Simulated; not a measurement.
# Cu_Li in LiF (Fm-3m): charge-transition levels and formation energies

Charge states of Cu_Li in LiF (Fm-3m), set against the band edges. Model: a cell of 54 host atoms with 1 Li taken out and 1 Cu put in.

Main program and level: unnamed code; place-levels on PBEsol runs: charge-transition levels and formation energies with image-charge correction and potential alignment at the atomic sites; PAW set soft_1.

### 1. Set-up

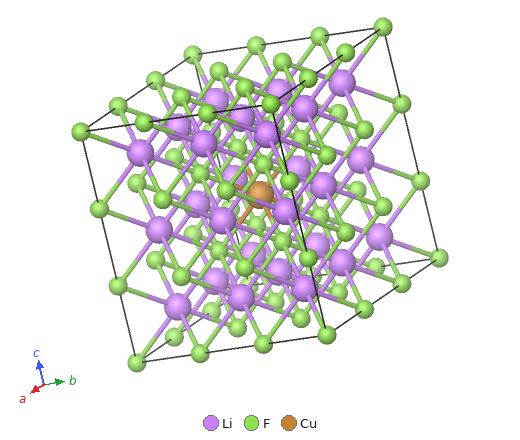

Start, viewed slightly off an axis; lithium purple, fluorine green, copper orange. Bonds to atoms that aren't drawn are left out. Some periodic images of atoms are drawn too.

The cell holds 54 atoms: 26 Li, 27 F and 1 Cu. Its edges and angles: a = 8.499 Å, b = 8.499 Å, c = 8.499 Å, α = 60.0°, β = 60.0°, γ = 60.0°. It derives from LiF (space group Fm-3m). Nearest the centre at fractional (0.667, 0.667, 0.333): Cu51 at 0.00 Å, F28 at 2.00 Å, F34 at 2.00 Å, F32 at 2.00 Å, F44 at 2.00 Å, F46 at 2.00 Å, F50 at 2.00 Å, Li13 at 2.83 Å.

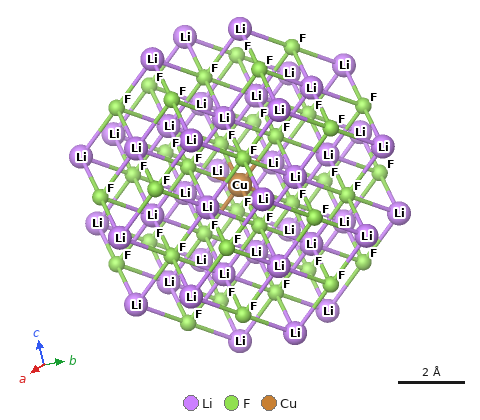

The atoms within 5 Å of the centre.

Known beforehand: the electronic dielectric constant, 2.09, and the static one, 9.46, from a response run on this crystal (DFPT, PBEsol) at that run's own cell.

The cell's shortest repeat is 8.5 Å.

### 2. The runs of each charge state

Levels follow from differences of total energies between charge states, each relaxed by itself.

Each atom starts 0.05 Å or so off its site in a random direction: a symmetric start keeps its symmetry, and would miss off-centre moves and Jahn–Teller distortions. Forces are taken at one point at (¼, ¼, ¼). The cell holds 1 electron fewer than the neutral one, with a uniform background that keeps it neutral on the whole. The electron count is odd, so at least one spin is unpaired; this run locks the moment at 1 μB.

The sampling was tested on the host first: at the k-points planned (1x1x1 shifted 0.25 0.25 0.25) its energy lies 0.006 eV an atom from the dense-mesh value, under the bound of 0.02 eV set for this test; that bounds the host's error, not the defect's.

One of the inputs; charge, spin and start change from state to state.

Contents of qp1_M1.relax/input.yaml:

```yaml
crystal:
  lattice:
    - [0.0, 6.00988155, 6.00988155]
    - [6.00988155, 0.0, 6.00988155]
    - [6.00988155, 6.00988155, 0.0]
  atoms:
    - { symbol: Li, position: [0.0, 0.0, 0.0] }
    - { symbol: F, position: [0.16666667, 0.16666667, 0.16666667] }
[... 6 atom lines left out ...]
    - { symbol: Li, position: [0.0, 0.33333333, 0.33333333] }
[... 3 atom lines left out ...]
    - { symbol: Li, position: [0.0, 0.66666667, 0.0] }
[... 1 atom line left out ...]
    - { symbol: Li, position: [0.0, 0.66666667, 0.33333333] }
[... 5 atom lines left out ...]
    - { symbol: Li, position: [0.33333333, 0.0, 0.33333333] }
[... 6 atom lines left out ...]
    - { symbol: F, position: [0.5, 0.5, 0.5] }
[... 3 atom lines left out ...]
    - { symbol: F, position: [0.5, 0.83333333, 0.16666667] }
    - { symbol: Li, position: [0.33333333, 0.66666667, 0.33333333] }
    - { symbol: F, position: [0.5, 0.83333333, 0.5] }
    - { symbol: Li, position: [0.33333333, 0.66666667, 0.66666667] }
[... 1 atom line left out ...]
    - { symbol: Li, position: [0.66666667, 0.0, 0.0] }
[... 1 atom line left out ...]
    - { symbol: Li, position: [0.66666667, 0.0, 0.33333333] }
    - { symbol: F, position: [0.83333333, 0.16666667, 0.5] }
[... 3 atom lines left out ...]
    - { symbol: F, position: [0.83333333, 0.5, 0.16666667] }
    - { symbol: Li, position: [0.66666667, 0.33333333, 0.33333333] }
    - { symbol: F, position: [0.83333333, 0.5, 0.5] }
    - { symbol: Li, position: [0.66666667, 0.33333333, 0.66666667] }
[... 1 atom line left out ...]
    - { symbol: Li, position: [0.66666667, 0.66666667, 0.0] }
    - { symbol: F, position: [0.83333333, 0.83333333, 0.16666667] }
    - { symbol: Cu, position: [0.66666667, 0.66666667, 0.33333333], spin: 1.0 }
[... 1 atom line left out ...]
    - { symbol: Li, position: [0.66666667, 0.66666667, 0.66666667] }
    - { symbol: F, position: [0.83333333, 0.83333333, 0.83333333] }
  host:
    repeats: [3, 3, 3]
    atoms:
      - { symbol: Li, position: [0.0, 0.0, 0.0] }
      - { symbol: F, position: [0.5, 0.5, 0.5] }
total_charge: 1
basis:
  ecutwfc: 420
  xc_grid: 2
hamiltonian:
  xc: pbesol
  pseudopotentials: { kind: paw, paw: { folder: soft_1 }, xc_functional: pbe }
kpoints:
  mp_grid: { grid: [1, 1, 1], shift: [0.25, 0.25, 0.25] }
magnetization:
  spin_polarized: true
  initial_magnetization: 1
  spin_locking: { lock_magnetization: hard }
scf:
  occupations: { method: fixed }
  max_iter: 100
output:
  forces: true
  charged_corrections:
    epsilon: 2.09
    static_epsilon: 9.46
    defect_position: [0.666667, 0.666667, 0.333333]
relax:
  f_tol: 0.02
  max_steps: 80
  random_displacement: { amplitude: 0.05, seed: 3971 }
checkpoint:
  write: "../qp1_M1.relax.run"
  compress: false
  write_wavefunctions: true
  write_every: 100000
```

On the command line:

```bash
$ dft run input.yaml --threads 4 --pin off --max-ram 7536MiB --backend cpu --events-out ev --progress --plain --runs-dir out
```

Defect states can disperse in a cell of this size, so the energy is taken again at a 2×2×2 shifted mesh, on the relaxed structure.

The run of this state that the levels use, under PBEsol:

Contents of qp1_M1.point/input.yaml:

```yaml
crystal:
  checkpoint: "../qp1_M1.relax.run"
  host: checkpoint
total_charge: 1
basis:
  ecutwfc: 420
  xc_grid: 2
hamiltonian:
  xc: pbesol
  pseudopotentials: { kind: paw, paw: { folder: soft_1 }, xc_functional: pbe }
kpoints:
  mp_grid: { grid: [2, 2, 2], shift: [0.5, 0.5, 0.5] }
magnetization:
  spin_polarized: true
  initial_magnetization: 1
  spin_locking: { lock_magnetization: hard }
scf:
  occupations: { method: fermi_dirac, width: 0.01 }
  max_iter: 100
output:
  forces: true
  eigenvalues: true
  charged_corrections:
    epsilon: 2.09
    static_epsilon: 9.46
    defect_position: [0.666667, 0.666667, 0.333333]
  eigenstates: { localisation: true }
  populations: true
  efg: {}
  band_densities: [{ bands: [v1, v1] }, { bands: [c1, c1] }]
  write_density: true
  write_potential: true
  volumetric_format: npy
checkpoint:
  read: "../qp1_M1.relax.run"
  write: "../qp1_M1.point.run"
  compress: false
  write_wavefunctions: false
  write_every: 100000
```

Relaxations under PBEsol at one point at (¼, ¼, ¼); times on 4 threads of Arm Neoverse V1, shared host:

```csv
charge,moment (μB),occupations,outcome,steps,largest displacement against the far atoms (Å),time
0,0,fixed,converged,4,0.13,20 s
+1,1,fixed,converged,14,0.14,2.9 min
```

Single points under PBEsol at a 2×2×2 shifted mesh; times on 4 threads of Arm Neoverse V1, shared host:

```csv
charge,moment (μB),occupations,outcome,time
0,0,fermi-dirac,converged,33 s
+1,1,fermi-dirac,converged,74 s
```

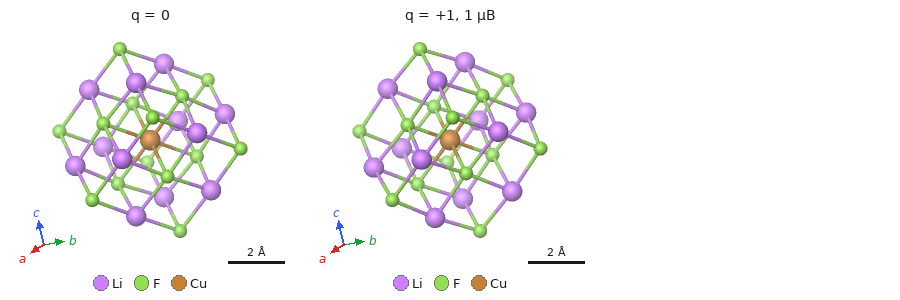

The structures near the centre after relaxation with PBEsol, by charge.

Distances (Å) from Cu51 to the nearest atoms after relaxation with PBEsol:

```csv
charge,moment (μB),1.,2.,3.,4.,5.,6.
0,0,F 2.12,F 2.13,F 2.13,F 2.13,F 2.13,F 2.13
+1,1,F 1.92,F 1.92,F 1.94,F 1.94,F 2.15,F 2.15
```

### 3. Placing the levels, PBEsol

A charged cell interacts with its images and the background, and its potential has another zero than the host's. place-levels removes the first by a point-charge model, screened by the static dielectric constant since the ions have relaxed around the charge, and the second by comparing potentials at atoms far from the defect.

The host is a run of the defect-free crystal in the same cutoffs, grids and k-points, so that basis and sampling errors cancel in part in the differences. The host is run in a cell of 2 atoms on a matching mesh. Its band edges are searched through the zone by a band path, so the gap is smaller than, or equal to, that on the mesh. Chemical potentials are energies per atom of Li (bcc) and Cu (fcc), run with the same functional and cutoff.

Contents of levels.point.yaml:

```yaml
host:
  run: host.point.run
states: [q0.point.run, qp1_M1.point.run]
geometry_from:
  q0.point.run: q0.relax.run
  qp1_M1.point.run: qp1_M1.relax.run
chemical_potentials:
  Li:
    energy: -202.997011
    dataset: <sha256 of the dataset>
  Cu:
    energy: -6588.779744
    dataset: "<sha256 of the dataset>"
epsilon: 2.09
static_epsilon: 9.46
vertical:
  - { from: qp1_M1.point.run, to: qp1_M1.point_neutral.run }
```

On the command line:

```bash
$ dft place-levels levels.point.yaml -- --threads 4 --pin off --max-ram 7536MiB
```

Numbers of over 12 decimals in the logs are rounded to 6 here.

The program printed:

```text
(+1/0) 3.400 eV above the valence edge, 5.657 eV under the conduction edge
formation energy of charge +1: +1.702 eV with the Fermi level at the valence edge
formation energy of charge 0: +5.102 eV with the Fermi level at the valence edge
vertical +1 to 0: no energy, since no alignment is typed
  the change from vertical[0].from (qp1_M1.point.run) to vertical[0].to (qp1_M1.point_neutral.run): by its potential at epsilon 2.09 it stands at 0.667 0.666 0.334, with an rms radius of about 1.5 Å (0.8 0.8 0.8 Å across the planes of the cell's vectors); [...]
  edges by pbesol, gap 9.057 eV; the host is sampled to repeats of 17.00 Å
  the defect's cells are sampled to repeats of 17.00 Å, like sampling
  charge +1: -33562.2315 eV with its correction of +0.698 eV, at epsilon 9.46, aligned at sites: +0.4075 eV, mean over 21 atomic sites at or beyond 4.25 Å from the defect at [0.6667, 0.6667, 0.3333], with +0.000000 for the charge's moments and without [...]
  charge 0: +0.000 eV for its dipole among its images, +0.000 omitted
  of states[1] (qp1_M1.point.run): its alignment with the host at atomic sites is doubtful: the cell is too small to show whether the defect's potential has decayed: take a larger one
  of states[0] (q0.point.run): its alignment with the host at atomic sites is doubtful: the cell is too small to show whether the defect's potential has decayed: take a larger one
```

It took 0.22 s on 4 threads of Arm Neoverse V1, shared host.

Levels between the charges placed, in eV above the valence top:

```csv
,gap (eV),(+1/0)
PBEsol,9.06,3.40
```

Corrections by state:

```csv
charge,moment (μB),image terms and alignment (eV),band filling (eV),ε used,"over the lowest of its charge, as the program ranks them, band filling apart (eV)"
+1,1.0,0.698,-,9.46,0.000
0,0.0,0.000,-,-,0.000
```

The charged structures listed were also run neutral, and place-levels reads from each pair, by the potential or the spins, how wide the charge is by which they differ; that can be the carrier of either run.

```csv
charge,rms radius (Å),spread where it is widest against the cell (Å),wide from (Å),reading
+1,1.5,0.84,1.20,narrow
```

The neutral runs of these pairs need not share the spin of the lowest neutral state, and very wide values only mean spread over the cell.

From the program's caveats on the states, each cut to its opening words:

- charge +1 (1 μB), 0: its alignment with the host at atomic sites is doubtful: the cell is too small to show whether the defect's potential has decayed: take a larger one

The host's formation energy from the elements is -2.957 eV per atom; it sets how far the chemical potentials can move.

Limit set by the element alone; other compounds of these elements are not counted. Chemical potentials from the elements' reference states: F 0.00 eV, Li -5.91 eV, Cu 0.00 eV. Formation energies (F-rich), with the Fermi level at the valence top and at the conduction bottom (gap 9.06 eV):

```csv
charge,at valence top (eV),at conduction bottom (eV),correction included (eV)
+1,-4.21,4.85,0.70
0,-0.81,-0.81,0.00
```

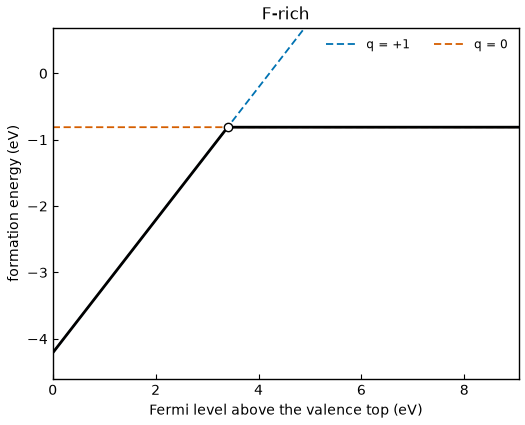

Formation energy against Fermi level; the thick line follows the lowest charge state and circles mark the transition levels.

Limit set by the element alone; other compounds of these elements are not counted. Chemical potentials from the elements' reference states: Li 0.00 eV, F -5.91 eV, Cu 0.00 eV. Formation energies (Li-rich), with the Fermi level at the valence top and at the conduction bottom (gap 9.06 eV):

```csv
charge,at valence top (eV),at conduction bottom (eV),correction included (eV)
+1,1.70,10.76,0.70
0,5.10,5.10,0.00
```

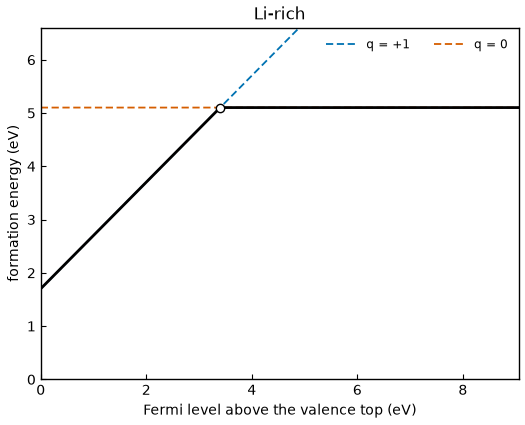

Formation energy against Fermi level; the thick line follows the lowest charge state and circles mark the transition levels.

### 4. Effect of the sampling

The relaxations' own energies give the levels at their sampling, for comparison.

Contents of levels.relax_mesh.yaml:

```yaml
host:
  run: host.relax.run
states: [q0.relax.run, qp1_M1.relax.run]
chemical_potentials:
  Li:
    energy: -202.997011
    dataset: <sha256 of the dataset>
  Cu:
    energy: -6588.779744
    dataset: "<sha256 of the dataset>"
```

On the command line:

```bash
$ dft place-levels levels.relax_mesh.yaml -- --threads 4 --pin off --max-ram 7536MiB
```

The program printed:

```text
(+1/0) 3.403 eV above the valence edge, 5.645 eV under the conduction edge
formation energy of charge +1: +1.708 eV with the Fermi level at the valence edge
formation energy of charge 0: +5.111 eV with the Fermi level at the valence edge
  edges by pbesol, gap 9.049 eV; the host is sampled to repeats of 8.50 Å
[... the lines on each state left out ...]
```

Run time: 0.09 s. Hardware: 4 threads.

Levels between neighbouring charges, in eV above the valence top:

```csv
,gap (eV),(+1/0)
"one point at (¼, ¼, ¼)",9.05,3.40
a 2×2×2 shifted mesh,9.06,3.40
```

Going from one point at (¼, ¼, ¼) to a 2×2×2 shifted mesh moves the levels that carry no band-filling term by up to 0.00 eV and formation energies against the elements by up to 0.01 eV.

### 5. Summary of results

```
gap of the host                                                          : 9.06 eV (PBEsol)
level (plus 1/0)                                                         : 3.40 eV above the valence top
lowest of the charges placed, just above the valence top (0.02 eV)       : +1
lowest of the charges placed, just below the conduction bottom (0.02 eV) : 0
lowest formation energy at mid-gap of the charges run, F-rich            : -0.81 eV
lowest formation energy at mid-gap of the charges run, Li-rich           : 5.10 eV
```

What this shows: Of the charges placed (0 and +1), the lowest changes at 3.40 eV (+1/0) above the valence top, in a gap of 9.06 eV. Charges above +1 and below 0 were not placed, so these runs say nothing of levels that involve them. States placed: +1 at 1 μB; 0 at 0 μB. Other spin states or structures, where not listed, weren't placed. Cu is taken at its element; compounds, which aren't counted here, bound the chemical potentials and would shift these formation energies. The lowest formation energy (F-rich) is negative across the gap, so the defect would form by itself: these chemical potentials lie beyond what competing compounds allow, or the host is unstable against it. Going from one point at (¼, ¼, ¼) to a 2×2×2 shifted mesh moves the levels that carry no band-filling term by up to 0.00 eV and formation energies against the elements by up to 0.01 eV. The program doubts the alignment of potentials for at least one state, a sign that the cell is small. Keep in mind: the images are only 8.5 Å apart; PBEsol makes the gap too small and tends to spread out bound carriers; where a gas molecule sets a chemical potential or the host's formation energy, its binding is uncorrected.

[Logs are printed without paths, hosts, clocks, repeated set-up lines and the standing remarks that a program may print on its own settings, such as how far it seeks lower states.]

[Hosts, paths, dates, database ids (printed as entryN), source tags and the programs' standing remarks are cut or masked in the printed files.]

[Where a table of states has a column of steps, it counts the stored structures, which are thinned; the runs took as many ionic steps or more.]

[A defect's name tells the site on which it was built; relaxed atoms can leave that site.]

[For some hosts the program warned that the k-mesh of the response run may be too coarse for force constants and the static dielectric constant; such warnings are not shown here.]
